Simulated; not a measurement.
# MoTe₂: geometry relaxation (part 1 of 2)

MoTe₂ (P-6m2, 3 atoms in the cell), computed with DFT LDA, scalar-relativistic, plane waves, PAW, no spin polarisation.

The structure derives from a Materials Project entry. It belongs to a series of runs on one base structure; here: relaxed at 12 GPa.

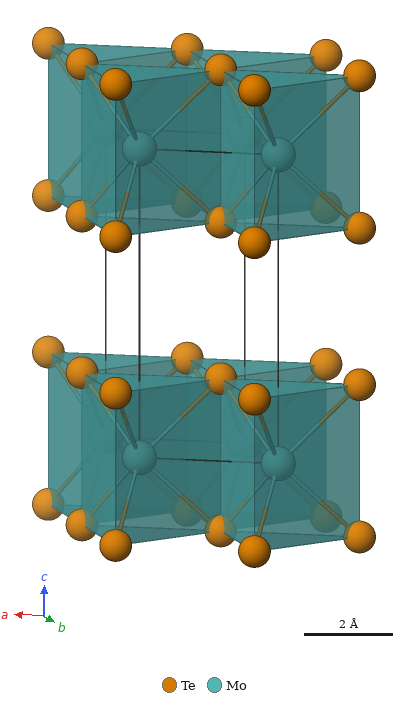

The starting structure (polyhedral view of the cell of the calculation, seen at an oblique angle; polyhedra are completed across the faces of the cell). An atom can appear more than once, as a periodic image.

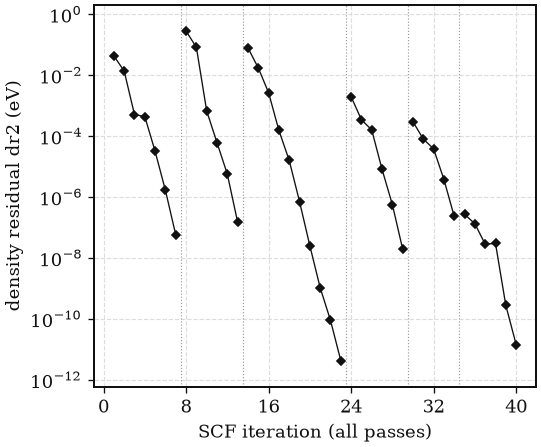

Convergence of the self-consistent field: density residual dr2 against the SCF iteration. The dotted lines part the SCF passes of the relaxation: geometry steps, rejected trials and re-solves on a re-selected basis. The 6 passes take 5 to 10 iterations each, 40 in all.

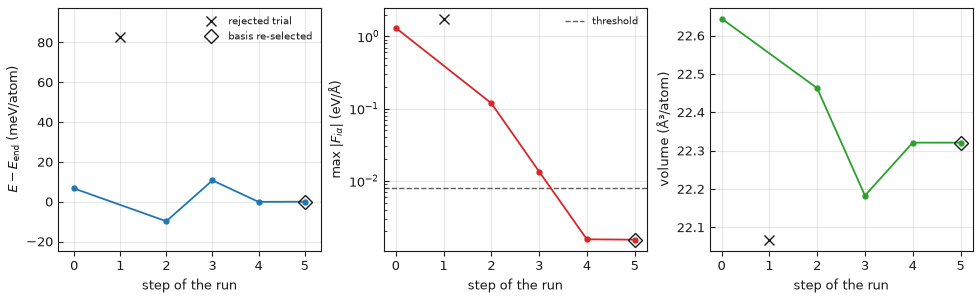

Progress of the relaxation, step by step (the first geometry is step 0 here and step 1 in the log).

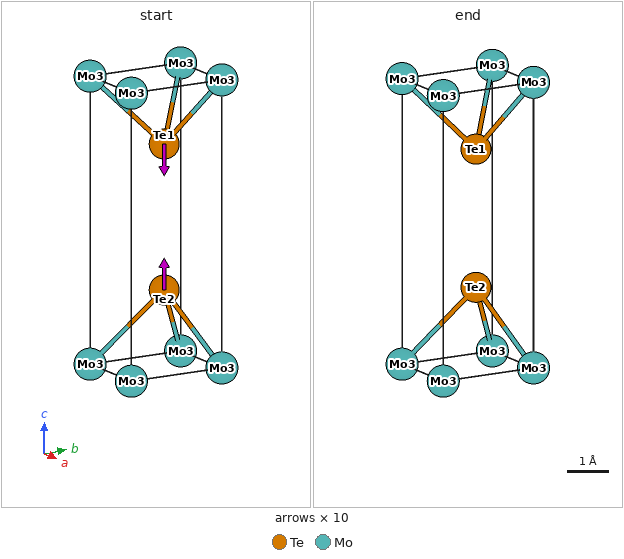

Before (left) and after (right) the relaxation, at one scale (ball-and-stick view of the cell of the calculation, seen slightly off an axis). The pink arrows give the displacements (without the part carried along by the change of the cell), magnified 10 times. The largest moves relative to the cell, 0.081 Å, are those of Te1 and Te2. Mo stays in place. Cell: a = b 3.314 → 3.304 Å (−0.3 %), c 7.144 → 7.083 Å (−0.9 %). Volume −1.4 %. Among the contacts that change: Te1–Mo3 2.601 → 2.641 Å. Among the angles that change: Te1–Mo3–Te2 85.3° → 87.5°. The space group stays P-6m2 (No. 187). Over 4 geometry steps the energy falls by 6.7 meV per atom. The largest force component goes from 1.3 to 0.0015 eV/Å. The pressure goes from 15.75 to 12.05 GPa. The line search rejected the trial step at point 1 (counted from 0) and went back. A last SCF at the same geometry on a re-selected plane-wave basis shifts the energy by +0.1 meV per atom. (Atoms are counted from 1 in the order of the input.)

The input that produced these results follows, with the program's output.

Input
```yaml
crystal:
  lattice:
    - [3.3136274056, 0.0, 0.0]
    - [-1.6568137028, 2.869685512, 0.0]
    - [0.0, 0.0, 7.1440921626]
  atoms:
    - { symbol: Te, position: [0.3333333333, 0.6666666667, 0.7534448787] }
    - { symbol: Te, position: [0.3333333333, 0.6666666667, 0.2465551213] }
    - { symbol: Mo, position: [0.0, 0.0, 0.0] }
basis:
  ecutwfc: 420
kpoints:
  mp_grid: { grid: [12, 12, 4] }
hamiltonian:
  xc: lda
scf:
  occupations: { method: gaussian, width: 0.02 }
output:
  forces: true
  stress: true
  eigenvalues: true
relax:
  adjacent_minimum: "off"
  f_tol: 0.008
  max_steps: 50
  cell: { stress_tol: 0.08, p_target: 12.0 }
```

Run as:
```bash
dft run input.yaml --threads 1 --pin off --max-ram 2560MiB --backend cpu --events-out ev --progress --plain --runs-dir out
```

The program's output
```
Engine: dft, aarch64-unknown-linux-gnu
Pseudopotentials: kind: paw
Pseudopotential: Te, paw, valence charge 16, recommended cutoff 420 eV (normal), Te.paw
Pseudopotential: Mo, paw, valence charge 14, recommended cutoff 420 eV (normal), Mo.paw
Functional definition: SPW92
  exchange = slater_x
  correlation = pw_c
Crystal: 3 atoms, lattice volume = 67.934 Å³
Basis set: ecut = 420 eV, 1319 PW (Γ)
Bands: 28, of which v1, the nominal top of the filled ones, is band 23 counted from 1 (22 counted from 0)
Symmetry: 12 space group operations
Space group: P-6m2 (ITA 187), of the structure as read, at distance tolerance 4.1e-5 Å
k-points: 57 of 576 (time reversal used)
Non-local potential: Te, projectors of the file, l = 0: 2, l = 1: 2, l = 2: 2, l = 3: 2
Non-local potential: Mo, projectors of the file, l = 0: 3, l = 1: 2, l = 2: 2, l = 3: 1
PAW form: soft (Blöchl's): semilocal exchange-correlation on the pseudo side does not see the compensation charge
PAW frozen core: Te, regenerated for the run's functional, and the local potential with it (the file was generated under x = pbe(κ = 0.804, μ = 0.2195149727645171), c = pbe(β = 0.06672455060314922))
PAW frozen core: Mo, regenerated for the run's functional, and the local potential with it (the file was generated under x = pbe(κ = 0.804, μ = 0.2195149727645171), c = pbe(β = 0.06672455060314922))
PAW one-centre angular grid: Te, 590 points (default); XC on 64 Gauss nodes
PAW one-centre angular grid: Mo, 590 points (default); XC on 64 Gauss nodes
Initial density: superposition of atomic densities (neutral atoms: chi_scale 0, normalization atom), corrected by the library's trained network
Initial wavefunctions: pseudopotential atomic-orbital guess
Functional: x = slater, c = lda
SCF iter   1: F=—  HF=-18497.623494 eV  |F-HF|=—  |Δ(HF+E_count)|=         —  Δρ=8.59e-3  dr2=4.33e-2  ethr=1.77e-3  ⟨swp⟩=6.4  Hψ=7070  notcnv=0
preconditioner: auto → Resta (q_TF=auto, 2.557 Å⁻¹)  ε∞=6.4  [insulator: Δε(μ)=0.741 eV  Ē_g=8.252 eV  σ=0.020 eV  W_gap=1.00  n_scr=22 (ndim 8)  ℏωp=19.1 eV  f_vac=0.055  D(μ)=0.00/eV (n_scr^D=0)  ε∞_Penn≈6.4]
SCF iter   2: F=—  HF=-18497.614963 eV  |F-HF|=—  |Δ(HF+E_count)|=   8.53e-3  Δρ=4.55e-3  dr2=1.39e-2  ethr=9.41e-5  ⟨swp⟩=2.1  Hψ=2377  notcnv=0  defer=57
SCF iter   3: F=—  HF=-18497.611280 eV  |F-HF|=—  |Δ(HF+E_count)|=   3.68e-3  Δρ=6.50e-4  dr2=5.13e-4  ethr=3.03e-5  ⟨swp⟩=2.1  Hψ=2212  notcnv=0  defer=57
SCF iter   4: F=—  HF=-18497.611212 eV  |F-HF|=—  |Δ(HF+E_count)|=   6.84e-5  Δρ=4.50e-4  dr2=4.43e-4  ethr=1.11e-6  ⟨swp⟩=2.0  Hψ=2046  notcnv=0  defer=57
SCF iter   5: F=—  HF=-18497.611161 eV  |F-HF|=—  |Δ(HF+E_count)|=   5.07e-5  Δρ=1.79e-4  dr2=3.20e-5  ethr=9.64e-7  ⟨swp⟩=2.0  Hψ=1736  notcnv=0  defer=57
SCF iter   6: F=—  HF=-18497.611162 eV  |F-HF|=—  |Δ(HF+E_count)|=   4.39e-7  Δρ=4.04e-5  dr2=1.67e-6  ethr=6.95e-8  ⟨swp⟩=2.0  Hψ=1925  notcnv=0  defer=57
SCF iter   7: F=-18497.611162 eV  HF=-18497.611162 eV  |F-HF|=1.53e-8  |Δ(HF+E_count)|=   5.11e-7  Δρ=8.20e-6  dr2=5.79e-8  ethr=2.17e-10  ⟨swp⟩=8.5  Hψ=7077  notcnv=0
SCF 1 converged in 7 iterations: F = -18497.611162 eV  dr2 = 5.79e-8
  greatest PAW one-centre occupation: 1.000 electrons in one spin orbital (limit 2), on the Te atom at site 0 (counted from 0), in its partial waves of l = 2
relax step   1: F+E_penalty+E_count = -18497.61116213 eV  Δ(F+E_penalty+E_count) = +0.000e0 eV  max|allowed force component| = 1.318e0 eV/Å  Δτ_max = 0.0000 Å  P = +15.748 GPa  Ω = 67.934 Å³  (7 SCF iters, dr2 threshold 1.00e-7 eV, accepted)
Crystal: 3 atoms, lattice volume = 66.204 Å³
Basis set: ecut = 420 eV, 1307 PW (Γ)
Initial density: handed on by an earlier stage of this run
Initial wavefunctions: those handed on with the density
iter 1 solved again at ethr=6.33e-4 eV; its pass at ethr=3.10e-3 eV (dr2=2.91e-1 eV) is discarded
SCF iter   1: F=—  HF=-18497.426166 eV  |F-HF|=—  |Δ(HF+E_count)|=         —  Δρ=1.52e-2  dr2=2.84e-1  ethr=6.33e-4  ⟨swp⟩=1.0  Hψ=8581  notcnv=0
preconditioner: auto → Resta (q_TF=auto, 2.568 Å⁻¹)  ε∞=7.0  [insulator: Δε(μ)=0.050 eV  Ē_g=7.878 eV  σ=0.020 eV  W_gap=0.68  n_scr=22 (ndim 8)  ℏωp=19.4 eV  f_vac=0.004  D(μ)=0.92/eV (n_scr^D=2)  ε∞_Penn≈7.0]
SCF iter   2: F=—  HF=-18497.394809 eV  |F-HF|=—  |Δ(HF+E_count)|=   3.14e-2  Δρ=8.12e-3  dr2=8.32e-2  ethr=6.18e-4  ⟨swp⟩=1.9  Hψ=1721  notcnv=0
SCF iter   3: F=—  HF=-18497.382847 eV  |F-HF|=—  |Δ(HF+E_count)|=   1.20e-2  Δρ=8.91e-4  dr2=6.77e-4  ethr=1.81e-4  ⟨swp⟩=2.0  Hψ=2004  notcnv=0
SCF iter   4: F=—  HF=-18497.382813 eV  |F-HF|=—  |Δ(HF+E_count)|=   3.33e-5  Δρ=2.62e-4  dr2=6.16e-5  ethr=1.47e-6  ⟨swp⟩=2.2  Hψ=2134  notcnv=0
SCF iter   5: F=—  HF=-18497.382805 eV  |F-HF|=—  |Δ(HF+E_count)|=   8.32e-6  Δρ=6.84e-5  dr2=5.71e-6  ethr=1.34e-7  ⟨swp⟩=2.7  Hψ=2908  notcnv=0
SCF iter   6: F=-18497.382805 eV  HF=-18497.382805 eV  |F-HF|=2.52e-8  |Δ(HF+E_count)|=   4.82e-7  Δρ=1.41e-5  dr2=1.51e-7  ethr=6.52e-10  ⟨swp⟩=4.3  Hψ=7560  notcnv=0
SCF 2 converged in 6 iterations: F = -18497.382805 eV  dr2 = 1.51e-7
  greatest PAW one-centre occupation: 0.999 electrons in one spin orbital (limit 2), on the Te atom at site 0 (counted from 0), in its partial waves of l = 2
relax step   2: F+E_penalty+E_count = -18497.38280471 eV  Δ(F+E_penalty+E_count) = +2.284e-1 eV  max|allowed force component| = 1.769e0 eV/Å  Δτ_max = 0.1944 Å  P = +7.200 GPa  Ω = 66.204 Å³  energy of the carried Pulay correction = +4.620e-4 eV  (6 SCF iters, dr2 threshold 3.00e-7 eV, rejected (line search))
Crystal: 3 atoms, lattice volume = 67.389 Å³
iter 1 solved again at ethr=1.63e-4 eV; its pass at ethr=3.10e-3 eV (dr2=7.48e-2 eV) is discarded
SCF iter   1: F=—  HF=-18497.673238 eV  |F-HF|=—  |Δ(HF+E_count)|=         —  Δρ=8.16e-3  dr2=8.01e-2  ethr=1.63e-4  ⟨swp⟩=1.4  Hψ=8347  notcnv=0
preconditioner: auto → Resta (q_TF=auto, 2.560 Å⁻¹)  ε∞=6.7  [insulator: Δε(μ)=0.232 eV  Ē_g=8.004 eV  σ=0.020 eV  W_gap=1.00  n_scr=22 (ndim 8)  ℏωp=19.2 eV  f_vac=0.045  D(μ)=0.00/eV (n_scr^D=0)  ε∞_Penn≈6.7]
SCF iter   2: F=—  HF=-18497.663266 eV  |F-HF|=—  |Δ(HF+E_count)|=   9.97e-3  Δρ=3.98e-3  dr2=1.75e-2  ethr=1.63e-4  ⟨swp⟩=2.1  Hψ=2107  notcnv=0
SCF iter   3: F=—  HF=-18497.661157 eV  |F-HF|=—  |Δ(HF+E_count)|=   2.11e-3  Δρ=2.25e-3  dr2=2.70e-3  ethr=3.80e-5  ⟨swp⟩=2.0  Hψ=1980  notcnv=0
SCF iter   4: F=—  HF=-18497.660551 eV  |F-HF|=—  |Δ(HF+E_count)|=   6.07e-4  Δρ=4.36e-4  dr2=1.56e-4  ethr=5.87e-6  ⟨swp⟩=2.6  Hψ=2343  notcnv=0
SCF iter   5: F=—  HF=-18497.660532 eV  |F-HF|=—  |Δ(HF+E_count)|=   1.87e-5  Δρ=1.01e-4  dr2=1.61e-5  ethr=3.39e-7  ⟨swp⟩=2.1  Hψ=2054  notcnv=0
SCF iter   6: F=—  HF=-18497.660533 eV  |F-HF|=—  |Δ(HF+E_count)|=   1.09e-6  Δρ=2.16e-5  dr2=7.18e-7  ethr=3.50e-8  ⟨swp⟩=2.3  Hψ=1959  notcnv=0
SCF iter   7: F=—  HF=-18497.660528 eV  |F-HF|=—  |Δ(HF+E_count)|=   4.71e-6  Δρ=5.58e-6  dr2=2.54e-8  ethr=1.56e-9  ⟨swp⟩=2.1  Hψ=2111  notcnv=0
SCF iter   8: F=—  HF=-18497.660528 eV  |F-HF|=—  |Δ(HF+E_count)|=   2.00e-9  Δρ=1.18e-6  dr2=1.07e-9  ethr=5.53e-11  ⟨swp⟩=2.6  Hψ=2668  notcnv=0
SCF iter   9: F=—  HF=-18497.660528 eV  |F-HF|=—  |Δ(HF+E_count)|=  1.09e-11  Δρ=2.88e-7  dr2=9.08e-11  ethr=2.33e-12  ⟨swp⟩=3.0  Hψ=2700  notcnv=0
SCF iter  10: F=-18497.660528 eV  HF=-18497.660528 eV  |F-HF|=0.00e0  |Δ(HF+E_count)|=  1.46e-11  Δρ=7.99e-8  dr2=4.31e-12  ethr=1.00e-12  ⟨swp⟩=4.2  Hψ=5011  notcnv=0
SCF 3 converged in 10 iterations: F = -18497.660528 eV  dr2 = 4.31e-12
  greatest PAW one-centre occupation: 0.999 electrons in one spin orbital (limit 2), on the Te atom at site 1 (counted from 0), in its partial waves of l = 2
relax step   3: F+E_penalty+E_count = -18497.66052836 eV  Δ(F+E_penalty+E_count) = -4.937e-2 eV  max|allowed force component| = 1.192e-1 eV/Å  Δτ_max = 0.0804 Å  P = +10.900 GPa  Ω = 67.389 Å³  energy of the carried Pulay correction = +1.441e-4 eV  (10 SCF iters, accepted)
Crystal: 3 atoms, lattice volume = 66.549 Å³
iter 1 solved again at ethr=3.93e-6 eV; its pass at ethr=3.10e-3 eV (dr2=1.81e-3 eV) is discarded
```

Time and hardware: a run of the calculation behind this (3 atoms in its input) took 64 s of wall time on one thread of Intel Xeon Platinum 8259CL (Skylake/Cascade Lake), with a peak memory of 0.43 GiB. The host was shared, so the time is rough. The program was a development build.
